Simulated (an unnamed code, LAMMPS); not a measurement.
# Glassy 56SiO2-11K2O-15CaO-11ZnO-7TiO2 (mol %) (74 atoms) under strain: runs compared

How stiff is glassy 56SiO2-11K2O-15CaO-11ZnO-7TiO2 (mol %) (74 atoms), and how do its levels respond to strain?

Computed with the unnamed code: Kohn-Sham DFT, PBE, PAW (set soft_2), plane waves.

**1. The cell as built**

The cell holds 74 atoms: 15 Si, 6 K, 4 Ca, 3 Zn, 2 Ti and 44 O. Its edges and angles: a = 10.207 Å, b = 10.207 Å, c = 10.207 Å, α = 90.0°, β = 90.0°, γ = 90.0°. 74 atoms (15 Si, 6 K, 4 Ca, 3 Zn, 2 Ti, 44 O) placed at random at 2.74 g/cm³, melted at 4000 K for 10 ps at fixed volume with the Morse and Coulomb pair potential with partial charges (Pedone, Malavasi, Menziani, Cormack and Segre, J. Phys. Chem. B 110, 11780 (2006)). Quenched from 4000 K to 300 K at 20 K/ps and fixed volume, held 10 ps at zero pressure.

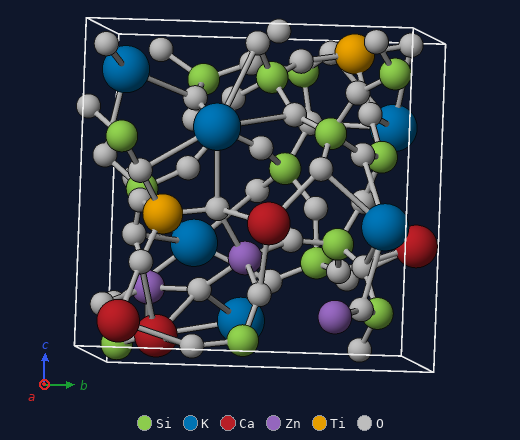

The cell as built. Bonds to atoms that aren't drawn are left out.

Limits known from the start: The quench rate of 20 K/ps far exceeds what a furnace or splat quench reaches, so expect more defects and frozen-in strain than in a real sample. The network of bonds at the start is that of the classical potential that made the cell, and needn't be the one that DFT or experiment would give. Only the Γ point is sampled.

**2. The reference run**

The reference is a single point at the end of the relaxation.

Every strained cell starts from the geometry of this run, and its atoms are relaxed with the cell held.

Its input, with most atom lines left out:

```yaml
crystal:
  lattice:
    - [10.32883, 0.06288, -0.00295]
    - [0.06288, 10.28839, -0.09076]
    - [-0.00295, -0.09076, 10.0805]
  atoms:
    - { symbol: Si, position: [0.43591, 0.73146, 0.3543] }
    - { symbol: Si, position: [0.15238, 0.65962, 0.32284] }
    - { symbol: Si, position: [0.46373, 0.13031, 0.50447] }
    - { symbol: Si, position: [0.99128, 0.11392, 0.63156] }
    - { symbol: Si, position: [0.15506, 0.26588, 0.8414] }
    - { symbol: Si, position: [0.73, 0.73783, 0.67993] }
    - { symbol: Si, position: [0.83985, 0.48027, 0.04246] }
    [... atom lines 8 to 74 left out ...]
kpoints:
  mp_grid: { grid: [1, 1, 1] }
hamiltonian:
  xc: pbe
scf:
  occupations: { method: gaussian, width: 0.05 }
output:
  forces: true
  stress: true
  populations: true
  dos:
    method: { smearing: { sigma: 0.08 } }
    de: 0.1
    projected: { site_lists: { Ca: [Ca], K: [K], O: [O], Si: [Si], Ti: [Ti] } }
  eigenvalues: true
  write_density: true
  write_potential: true
  volumetric_format: npy
```

| Property | Result |
| --- | --- |
| free energy per atom | -892.3946 eV/atom |
| r.m.s. force component | 0.00782 eV/Å |
| pressure | -0.01564 GPa |

Filled and empty levels are parted by 2.57 eV (at Γ alone); a semilocal functional tends to put such gaps too low. In a disordered cell it changes from sample to sample, and tail or defect levels can set it.

**3. The runs**

Each row is one run, on 4 threads of Arm Neoverse V1, shared host. The free energy is the program's total, comparable only between runs with the same functional, potentials and atoms.

```csv
run,atoms,outcome,"ionic steps, all passes",free energy (eV),time,host memory (GiB)
Single point at the start,74,converged,-,-66030.876,11 s,1.4
Cell and atoms relaxed,74,converged,16,-66037.200,3.2 min,1.4
Single point at the relaxed geometry,74,converged,-,-66037.200,19 s,1.4
Volume -3 %,74,converged,15,-66037.165,3.3 min,1.4
Volume +3 %,74,converged,9,-66037.042,2 min,1.4
Volume -6 %,74,converged,14,-66036.694,2.9 min,1.4
Volume +6 %,74,converged,14,-66036.587,3 min,1.5
Volume -10 %,74,converged,16,-66035.402,3.1 min,1.3
Stretched by 1 % along x,74,converged,5,-66037.168,63 s,1.4
Compressed by 1 % along x,74,converged,6,-66037.161,76 s,1.4
Sheared by 2 % in xy,74,converged,5,-66037.152,62 s,1.4
```

In some runs the program notes that the SCF threshold is loose for the stress.

**4. Pressure against volume**

Atoms are relaxed at each volume, in the scaled cell.

```csv
volume change (%),volume (Å³/atom),energy change (meV/atom),pressure (GPa),largest move on relaxing (Å),bonds,gap (eV)
-10,13.027,24.30,6.35,0.56,156,2.91
-6,13.606,6.84,3.44,0.62,153,2.82
-3,14.040,0.48,1.36,0.66,149,2.72
+0,14.474,0.00,-0.02,-,146,2.57
+3,14.909,2.14,-1.59,0.10,145,2.54
+6,15.343,8.28,-3.06,0.33,145,2.49
```

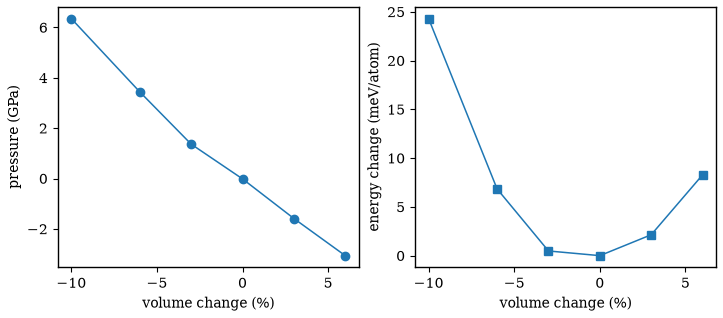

Pressure and energy against volume.

**5. Uniaxial strain and shear**

Stress (GPa, compression positive) less that of the relaxed cell, atoms relaxed:

```csv
strain,xx,yy,zz,xy,energy change (meV/atom)
stretched by 1 % along x,-1.080,-0.444,-0.452,-0.007,0.44
compressed by 1 % along x,1.097,0.454,0.448,0.000,0.53
sheared by 2 % in xy,0.018,0.043,0.005,-0.693,0.66
```

**6. What came out**

The bulk modulus, from the slope of pressure against ln V over the three points nearest the relaxed volume, is 49.2 GPa; between neighbouring points the slope runs 67, 66, 45, 53 and 51 GPa from the smallest volume up, without a steady fall, so no pressure derivative is given. The count of bonds runs from 145 to 156 over the series, so at some points contacts cross the cutoffs. At -10 %, -6 % and -3 % some atom moved by over 0.5 Å on relaxing, so those points may sit in another local minimum. The curvature of the energy over the same three points gives 32.2 GPa instead, so stress and energy disagree and the modulus is uncertain by that much. The gap goes from 2.91 eV at the smallest volume to 2.49 eV at the largest, -2.7 eV per unit of ln V by a straight line, on the run's k-points. In the Cartesian axes of the cell, finite differences give C11 = 109, C12 = 44.9, C13 = 45.0 and C66 = 34.6 GPa (the shear of 2 % is the engineering strain, εxy = 0.01). The mean of C11, C12 and C13, which equals the bulk modulus in a cubic or isotropic solid, is 66.3 GPa: it lies 35 % over the bulk modulus from the volumes. For an isotropic solid C66 would equal (C11 − C12)/2 = 32.0 GPa; so small a sample needn't be isotropic, and C66 rests on one shear. With the bulk modulus and C66 as K and G, Young's modulus would be about 84 GPa and Poisson's ratio 0.21.

**Limits.** Strains are finite and relaxations stop at the force tolerance of the input, which can leave moduli too stiff; they are those of a static cell at zero temperature. Volumes are changed with the cell's shape held, so in an anisotropic solid the modulus lies over the one under free hydrostatic load. The program notes that the SCF threshold of the relaxations is loose for the stress.

The DFT runs together took 21 min of wall time.

[Logs are printed without paths, hosts, clocks, repeated set-up lines and the standing remarks that a program may print on its own settings, such as how far it seeks lower states.]

[Hosts, paths, dates, database ids (printed as entryN), source tags and the programs' standing remarks are cut or masked in the printed files.]
